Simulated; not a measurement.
# GaBO3 (R-3c): Se_B, q = 0, part 2 of 2

How does the lattice of GaBO3 (R-3c) respond to Se_B at charge 0, and which states lie at the filling edge? The model is a cell of 80 host atoms with 1 B taken out and 1 Se put in.

Plane-wave PAW DFT, PBEsol; relaxation and single points of a defect supercell.

So far: The structure; Relaxation, PBEsol.

## 2. Relaxation, PBEsol (continued)

Level of this step: plane-wave PAW DFT, PBEsol; relaxation of all atoms of a defect supercell.

Step by step:

```csv
step,energy less that of the first step (eV),largest force component (eV/Å)
1,0.0000,26.5362
2,-11.2831,10.4550
3,-15.1286,2.7014
4,-15.7425,0.7017
5,-15.9369,1.5739
6,-16.1373,0.4201
7,-16.0156,0.8271
8,-16.1730,0.2250
9,-16.1791,0.0322
10,-16.1795,0.0248
11,-16.1797,0.0084
```

Relaxation step 7 was tried and not accepted.

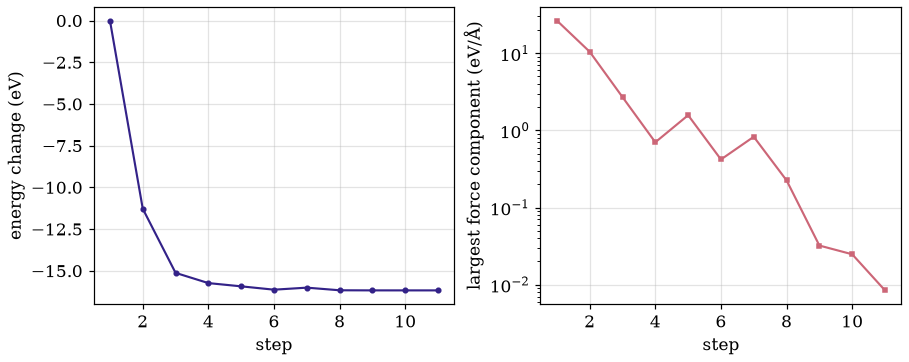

Energy and largest force along the relaxation.

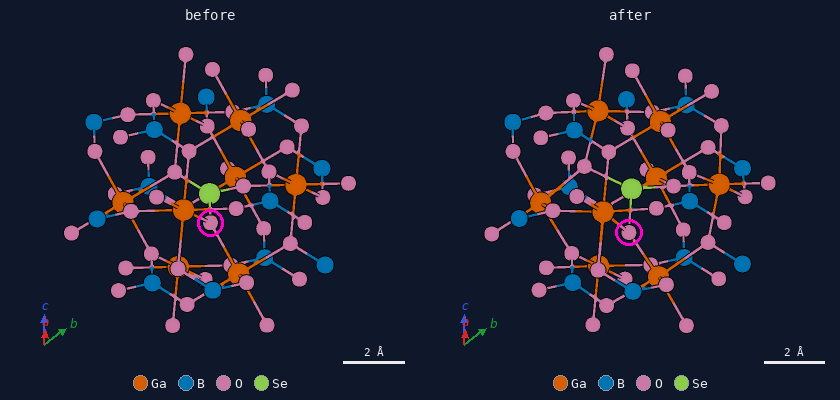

Before and after: the atoms that start within 5 Å of the centre. O77, which moves most, is ringed if it is among them.

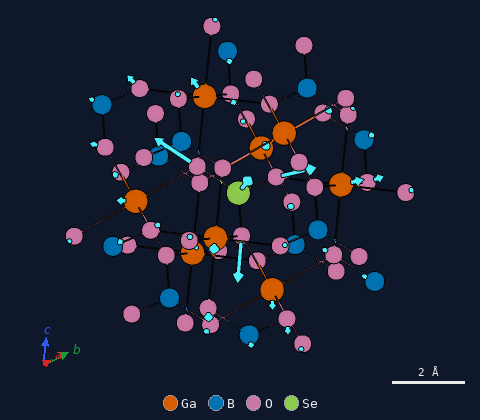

Displacements in the relaxation from the typed sites near the centre, exaggerated, the mean shift taken out; the longest in the cell stands for 0.43 Å.

The atoms that moved most (Å, from the sites as typed, ahead of the random displacement, the mean shift of all atoms taken out):

```csv
atom,dx,dy,dz,length
O77,0.252,0.345,-0.054,0.431
O25,-0.425,0.045,-0.055,0.431
O46,0.172,-0.391,-0.055,0.431
Se63,0.000,0.000,0.243,0.243
Ga72,0.035,-0.131,0.035,0.139
Ga22,0.095,0.095,0.035,0.139
Ga42,-0.130,0.035,0.034,0.139
O15,0.043,-0.102,0.026,0.113
```

The largest force component ends at 0.0084 eV/Å, within the tolerance of 0.02 eV/Å. The energy fell by 16.18 eV, counted from the randomly displaced start.

Neighbours of Se63 at the end:

```csv
atom,distance (Å)
O46,1.830
O77,1.830
O25,1.830
O68,2.675
O70,2.675
O69,2.676
Ga42,2.943
Ga22,2.943
Ga72,2.944
```

## 3. Single point

Defect states can disperse in a cell of this size, so the energy is taken again at a 2×2×2 shifted mesh, on the relaxed structure. This run also reports how far each state near the gap is spread, and the spin density at the nuclei.

The sampling is now a 2×2×2 shifted mesh.

The input, q0_M1.point/input.yaml:

```yaml
crystal:
  checkpoint: "../q0_M1.relax.run"
  host: checkpoint
basis:
  ecutwfc: 420
  xc_grid: 2
hamiltonian:
  xc: pbesol
kpoints:
  mp_grid: { grid: [2, 2, 2], shift: [0.5, 0.5, 0.5] }
magnetization:
  spin_polarized: true
  initial_magnetization: 1
  spin_locking: { lock_magnetization: hard }
scf:
  occupations: { method: fermi_dirac, width: 0.01 }
  max_iter: 100
output:
  forces: true
  eigenvalues: true
  charged_corrections:
    epsilon: [3.9, 3.9, 3.48]
    static_epsilon: [10.39, 10.39, 11.08]
    defect_position: [0.625, 0.625, 0.125]
  eigenstates: { localisation: true }
  populations: true
  efg: {}
  band_densities: [{ bands: [v1, v1] }, { bands: [c1, c1] }]
  write_density: true
  write_potential: true
  volumetric_format: npy
checkpoint:
  read: "../q0_M1.relax.run"
  write: "../q0_M1.point.run"
  compress: false
  write_wavefunctions: false
  write_every: 100000
```

Launch:

```
> dft run input.yaml --threads 4 --pin off --max-ram 7536MiB --backend cpu --events-out ev --progress --plain --runs-dir out
```

Numbers of over 12 decimals in the logs are rounded to 6 here.

Log:

```text
[...]
crystal.checkpoint: the structure is that of <dir>, a `relax` run, at its step 11: its result, under pbesol at a charge of 0 e; 80 atoms read, 0 with a starting moment; crystal.structure_sha256 for this input is
[...]
Crystal: 80 atoms, lattice volume = 688.139 Å³
Basis set: ecut = 420 eV, 13447 PW (Γ), exchange–correlation on 150×150×150 points (8 copies of the dense FFT grid, shifted against one another)
Bands: 359, of which v1, the nominal top of the filled ones, is band 279 counted from 1 (278 counted from 0)
Symmetry: 1 space group operations
[...]
k-points: 4 of 8 (time reversal used)
[...]
Stability of the state it starts from, as read at its close in the collinear treatment: not read negative (Ritz values of 1 − χ₀K, real part plus size of imaginary part, from 1.0 to 1.6, by its mixing steps under no symmetry); [...]
Starting moments: Σ|m| = 1 μB on 80 of 80 sites; this step starts from the density that it was given
[...]
iter 1 solved again at ethr=1.77e-6 eV; its pass at ethr=3.10e-3 eV (dr2=9.84e-3 eV) is discarded
[...]
SCF iter   7: F=-94570.374067 eV  HF=-94570.374067 eV  |F-HF|=2.07e-8  |Δ(HF+E_count)|=   1.22e-8  Δρ=1.27e-6 (↑1.27e-6 ↓1.27e-6)  dr2=3.37e-8  dr2_m=4.42e-10  M=1.000 μB ∫|m|=1.069 μB  ethr=1.80e-11  ⟨swp⟩=12.4  Hψ=16795  notcnv=0
SCF 1 converged in 7 iterations: F = -94570.374067 eV  dr2 = 3.37e-8
[...]
SCF converged after 7 iterations
[...]
Magnetization: 1.0000 μB (279.0000 up, 278.0000 down)
Absolute magnetization: 1.0500 μB (∫|ρ↑−ρ↓|, with the PAW one-centre terms)
[...]
Per-site moments (μB) at R_I (Å): [(0.000355054, 0.811616), (3.968968631892386e-5, 0.807923), (-1.2164693097338219e-5, 0.567869), [... 77 left out ...]
Free energy (F): -94570.374067 eV
[...]
Internal energy: -94570.374067 eV  (E = F + TS)
E sigma→0 (E₀):  -94570.374067 eV
Fermi energy:    11.152021 (↑ 11.533666, ↓ 10.465457) eV
[...]
--- Forces (eV/Å), atoms counted from 1 ---
  atom   1  Ga    -0.00142772     0.00225217    -0.00523751
  atom   2  Ga    -0.00138743    -0.00608776    -0.00235162
  [... 22 atoms left out ...]
  atom  25  O     -0.05081363     0.01226638    -0.01010626
  [... 2 atoms left out ...]
  atom  28  O      0.01457689    -0.04573737    -0.02365880
  [... 17 atoms left out ...]
  atom  46  O      0.02086798    -0.05033907    -0.01195386
  [... 2 atoms left out ...]
  atom  49  O      0.03386656     0.03531265    -0.02355531
  [... 13 atoms left out ...]
  atom  63  Se    -0.00319118    -0.00169882    -0.03693832
  [... 4 atoms left out ...]
  atom  68  O      0.05102779    -0.03240622     0.04186612
  atom  69  O      0.00323884     0.05769485     0.03913501
  atom  70  O     -0.05343797    -0.02881756     0.04312175
  [... 6 atoms left out ...]
  atom  77  O      0.03137756     0.04514880    -0.01970852
  [... 2 atoms left out ...]
  atom  80  O     -0.04713822     0.01042037    -0.02504862
  max |Σ_I F_I| component: 6.26e-5 eV/Å
--- PAW observables at the nuclei: V_zz in 10²¹ V/m², potentials from the cell's mean, atoms counted from 1 ---
  [... 48 lines on atoms farther from the defect left out ...]
  atom  25  O  V_zz =   -10.052157   η = 0.0426   by run symmetry: allowed
            electrostatic potential = -624.476591 V   contact ρ = 2145.197948 e/Å³   contact ρ_s (e/Å³): all electrons +0.455335, valence +0.640015
  [... 4 lines on atoms farther from the defect left out ...]
  atom  28  O  V_zz =    -8.828572   η = 0.1621   by run symmetry: allowed
[...]
atom  46  O  V_zz =   -10.048112   η = 0.0411   by run symmetry: allowed
[...]
atom  49  O  V_zz =    -8.827207   η = 0.1622   by run symmetry: allowed
[...]
atom  63  Se V_zz =   -64.950863   η = 0.0004   by run symmetry: allowed
[...]
atom  68  O  V_zz =    -8.301971   η = 0.1705   by run symmetry: allowed
[...]
atom  69  O  V_zz =    -8.302707   η = 0.1702   by run symmetry: allowed
[...]
atom  70  O  V_zz =    -8.301809   η = 0.1696   by run symmetry: allowed
[...]
atom  77  O  V_zz =   -10.040252   η = 0.0417   by run symmetry: allowed
[...]
atom  80  O  V_zz =    -8.826648   η = 0.1620   by run symmetry: allowed
[...]
--- Band table (eV; the first three rows and the last of 8) ---
[...]
[... further k-points left out ...]
--- Löwdin populations: 80 sites ---
  site symbol       q [e]    m [muB]
     0     Ga     11.9705     0.0008
     1     Ga     11.9713     0.0001
  [... 22 atoms left out ...]
    24      O      6.5996     0.1080
  [... 2 atoms left out ...]
    27      O      6.4893     0.0032
  [... 17 atoms left out ...]
    45      O      6.5996     0.1079
  [... 2 atoms left out ...]
    48      O      6.4893     0.0032
  [... 13 atoms left out ...]
    62     Se     14.7571     0.5648
  [... 4 atoms left out ...]
    67      O      6.4922     0.0085
    68      O      6.4922     0.0085
    69      O      6.4922     0.0085
  [... 6 atoms left out ...]
    76      O      6.5997     0.1082
  [... 2 atoms left out ...]
    79      O      6.4893     0.0032
  spilling = 0.004506 (of n_electrons = 557.000000)
--- Band densities, each state counted as filled ---
  window                                       electrons  max residual (eV)  cut levels
  bands: [v1, v1]                    1.000000 + 1.000000             8.6e-5           0
  bands: [c1, c1]                    1.000000 + 1.000000             2.3e-4           0
```

Elapsed: 3.7 min, on 4 threads of Arm Neoverse V1, shared host; peak memory 5.1 GiB.

Under PBEsol at a 2×2×2 shifted mesh the largest force component on this structure is 0.07 eV/Å.

From eigenstates.tsv, first k-point; energies on the run's zero. The participation number counts the atoms that a state is spread over, of 80; bands count from 0.

```csv
spin,band,energy (eV),occupation,participation,largest share on,share
down,272,7.823,1.00,20.2,O25,0.11
down,273,7.848,1.00,27.8,O45,0.08
down,274,7.862,1.00,22.9,O27,0.08
down,275,7.940,1.00,23.3,O26,0.08
down,276,7.959,1.00,24.9,O26,0.08
down,277,9.271,1.00,7.3,Se63,0.24
down,278,11.558,0.00,4.8,Se63,0.42
down,279,12.366,0.00,62.9,Se63,0.03
down,280,12.777,0.00,63.6,B14,0.03
down,281,13.433,0.00,29.2,Se63,0.13
down,282,13.580,0.00,18.8,Se63,0.18
up,273,7.840,1.00,26.7,O45,0.08
up,274,7.857,1.00,23.1,O27,0.08
up,275,7.915,1.00,25.5,O26,0.08
up,276,7.935,1.00,25.7,O47,0.08
up,277,9.087,1.00,7.6,Se63,0.22
up,278,10.656,1.00,4.4,Se63,0.43
up,279,12.321,0.00,65.0,Ga61,0.03
up,280,12.760,0.00,63.2,B14,0.03
up,281,13.356,0.00,21.4,Se63,0.17
up,282,13.476,0.00,13.5,Se63,0.23
up,283,13.762,0.00,51.3,Ga42,0.05
```

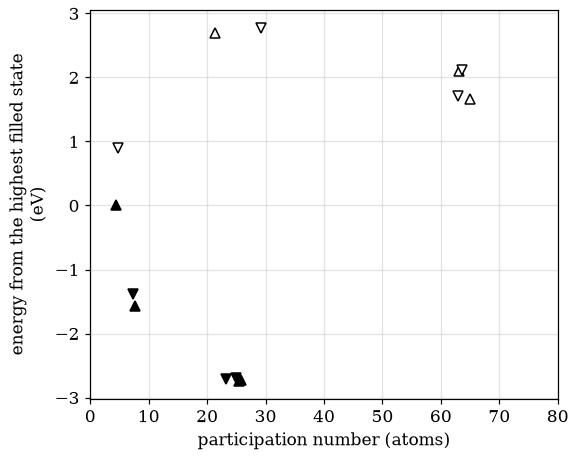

States next to the filling edge at the first k-point: energy against spread. Filled marks are occupied, open marks empty; triangles up and down are the spins.

Under PBEsol at the first k-point of a 2×2×2 shifted mesh, the highest filled state is spin up, spread over 4 of 80 atoms, and the lowest empty one, 0.90 eV above it, is spin down, spread over 5 of 80 atoms.

Valence electrons by atom (Löwdin), nearest atoms first, with the excess over far atoms of the same element, which can also hold differences between inequivalent host sites (the log counts sites from 0):

```csv
atom,distance from the centre (Å),electrons,excess
Se63,0.24,14.757,-
O46,1.80,6.600,0.113
O25,1.81,6.600,0.113
O77,1.81,6.600,0.113
O28,2.85,6.489,0.003
O49,2.85,6.489,0.003
O80,2.85,6.489,0.003
O70,2.87,6.492,0.006
```

The largest moments in the atoms' spheres: Se63 0.18, O77 0.10, O25 0.10, O46 0.10, O70 0.01, O68 0.01 μB.

Contact couplings A = (2/3) μ0 ge μB gN μN ρs / (2S h), for each element's most abundant magnetic isotope:

```csv
atom,isotope,distance from the centre (Å),contact spin density (e/Å³),A (MHz)
Se63,77Se,0.24,8.17,1036.4
Ga72,69Ga,3.03,0.352,56.1
Ga22,69Ga,3.03,0.351,55.9
Ga42,69Ga,3.03,0.348,55.6
O77,17O,1.81,0.456,-41.0
O46,17O,1.80,0.456,-41.0
O25,17O,1.81,0.455,-40.9
Ga11,69Ga,5.42,0.168,26.8
Ga21,69Ga,3.00,-0.0892,-14.2
Ga71,69Ga,3.00,-0.0891,-14.2
```

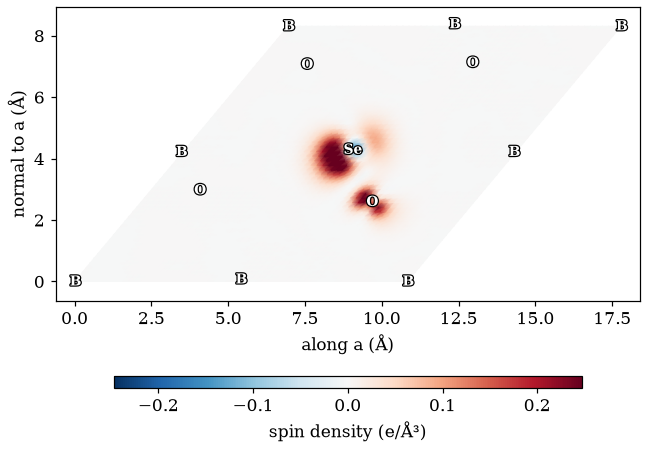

Spin density in the ac plane at fractional y = 0.625, through the centre, with atoms of B and O and Se within 0.45 Å of it.

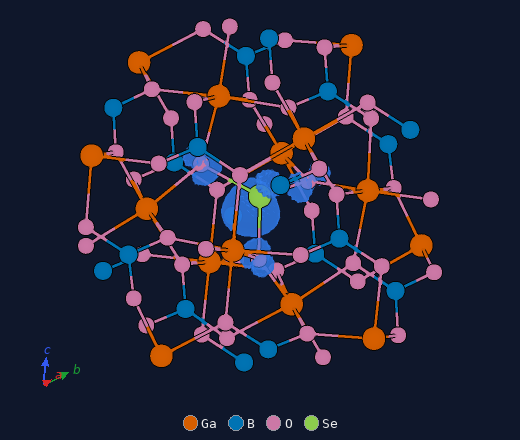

Surfaces of spin density = ±0.073 e/Å³, which hold about 50 % of the integral of its size. The two colours are the two signs. Atoms within 5.5 Å of the centre are drawn.

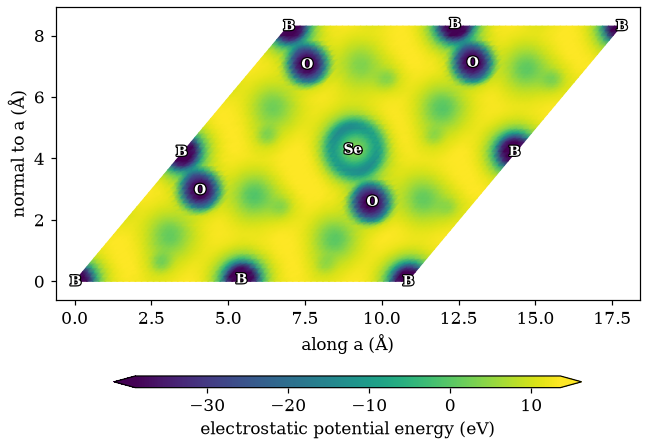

Electrostatic potential energy in the ac plane at fractional y = 0.625, through the centre, with atoms of B and O and Se within 0.45 Å of it. With pseudopotentials it is smooth inside the atoms' cores, unlike the true potential.

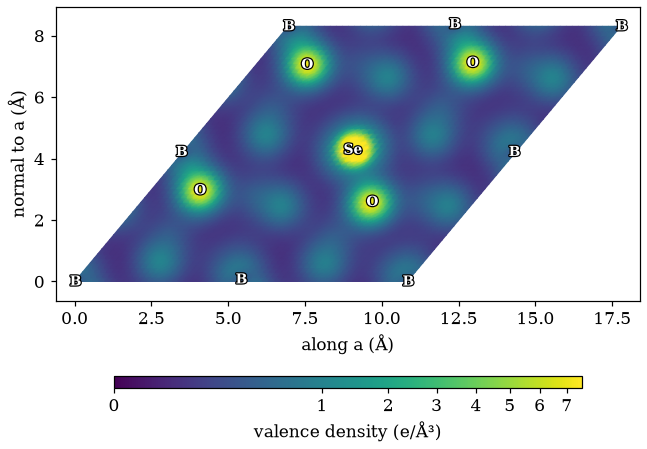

Valence density in the ac plane at fractional y = 0.625, through the centre, with atoms of B and O and Se within 0.45 Å of it. It is the smooth field of the valence electrons, not physical close to the nuclei. The colour scale is stretched toward low values.

From the caveats of place-levels on the PBEsol run of this state at a 2×2×2 shifted mesh, each cut to its opening words:

- charge 0 (1 μB): its displacements don't fall off away from the defect: farther atoms stand 0.03 Å off the host's places

## 4. Outcome

```yaml
charge: 0
total_moment: 1.00 μB, locked in the input
energy_gained_in_the_first_finished_relaxation_of_this_state_as_set_up: 16.18 eV, from the randomly displaced start
largest_displacement_from_the_ideal_sites: 0.43 Å
neighbours_of_se63: O 1.83, O 1.83, O 1.83, O 2.68, O 2.68, O 2.68 Å
move_of_se63_off_its_site: 0.24 Å
highest_filled_state_at_the_first_k_point: spin up, spread over 4 of 80 atoms
lowest_empty_state_at_the_first_k_point: 0.90 eV above it, spin down, spread over 5 of 80 atoms
largest_contact_hyperfine_coupling: 1036 MHz (77Se, Se63)
```

What this shows: At charge 0 the cell relaxes by 16.18 eV from its start (a figure that depends in part on that start) in its first finished relaxation; after the last one (PBEsol) atoms stand up to 0.43 Å from the ideal sites; at the first k-point the highest filled state is spread over 4 of 80 atoms and the lowest empty one lies 0.90 eV above it. place-levels (PBEsol) holds charge 0 at 1 μB, and puts (+1/0) at 3.90 eV above the valence top, with a gap of 4.17 eV. The energy fell by 16.180 eV from the randomly displaced start; against the sites as typed, O77 ends farthest off, by 0.43 Å, once the mean shift is taken out. What this leaves open: PBEsol makes the gap too small and tends to spread out bound carriers.

[Logs are printed without paths, hosts, clocks, repeated set-up lines and the standing remarks that a program may print on its own settings, such as how far it seeks lower states.]

[Hosts, paths, dates, database ids (printed as entryN), source tags and the programs' standing remarks are cut or masked in the printed files.]

[A defect's name tells the site on which it was built; relaxed atoms can leave that site.]

[For some hosts the program warned that the k-mesh of the response run may be too coarse for force constants and the static dielectric constant; such warnings are not shown here.]
